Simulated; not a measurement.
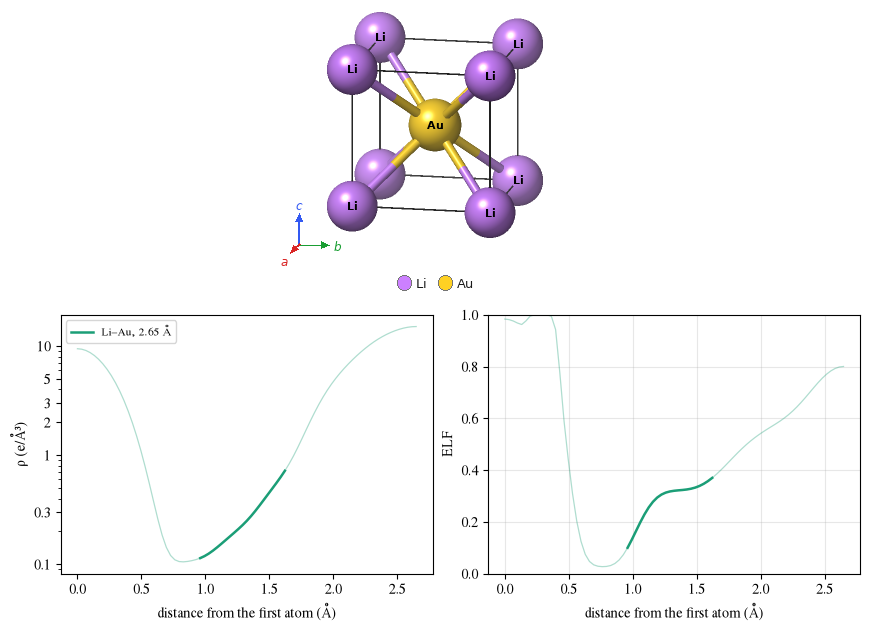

LiAu. Valence electron density and ELF along straight lines between neighbouring atoms. Thin, pale parts lie inside the atomic spheres. The structure is drawn too.

Space group Pm-3m; a structure from a database of computed crystals, not necessarily the ambient phase.

Computed with an electronic-structure code, DFT PBEsol, scalar-relativistic, plane waves, PAW.

The density is the valence pseudo-density of a PAW calculation; it isn't the true density close to the nuclei.

```cif
data_structure
_symmetry_space_group_name_H-M 'P 1'
_symmetry_Int_Tables_number 1
_cell_length_a 3.0566
_cell_length_b 3.0566
_cell_length_c 3.0566
_cell_angle_alpha 90.000
_cell_angle_beta 90.000
_cell_angle_gamma 90.000
_cell_volume 28.56
loop_
_atom_site_label
_atom_site_type_symbol
_atom_site_fract_x
_atom_site_fract_y
_atom_site_fract_z
_atom_site_occupancy
Li1 Li 0.00000 0.00000 0.00000 1
Au1 Au 0.50000 0.50000 0.50000 1
```

What can be read from the curves?

Answer. Li–Au (2.65 Å): ρ at the midpoint is about 0.25 e/Å³; the ELF is about 0.30 at the midpoint.

Time and hardware: the PBEsol single point behind this (2 atoms in its input) needed 0.99 s of wall time on 4 threads of Arm Neoverse V2, with a peak memory of 0.32 GiB. The host was shared, so the time is rough. The program was a development build.
